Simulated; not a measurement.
# Photoemission and inverse photoemission of HgS

HgS, trigonal, space group P3₂21 (No. 154), with a = 4.145 Å and c = 9.496 Å. An RPBE calculation by the program (a plane-wave cutoff of 420 eV and 6 × 6 × 4 k-points); the density of states was taken on 12 × 12 × 6 k-points. Each shell's density of states is weighted with its atomic cross section and its angular factor (unpolarised light, analyser at 60°) and broadened (Gaussian of 0.35 eV, Lorentzian of 0.2 eV growing by 0.05 eV per eV of depth). The inverse spectrum is the broadened density of empty states without matrix elements.

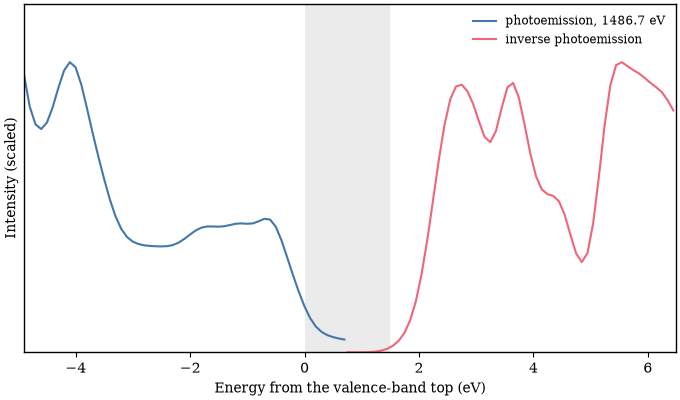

The levels leave a gap of 1.5 eV (shaded). Read at a tenth of each curve's maximum in the plot, the two spectra stand 1.7 eV apart: the photoemission edge reaches 0.2 eV into the gap, where the tails of deeper lines add a background and the inverse spectrum sets in 0.3 eV above the lowest empty state, since few states lie there. By the density of states the highest filled states are mostly S 3p (84 %). Weighted with their cross sections, the filled states in the plot are a mix of Hg 5d (56 %) and S 3p (32 %).

RPBE as a rule gives too small a gap. Spin–orbit coupling is left out; it splits the Hg 5d level in two, over 1 eV apart.

Measured cost: 62 s on 2 threads of Arm Neoverse V2, shared host (SCF, bands and DOS, RPBE, HgS, 6 atoms, k-mesh 6×6×4, cutoff 420 eV, dense mesh 12×12×6).
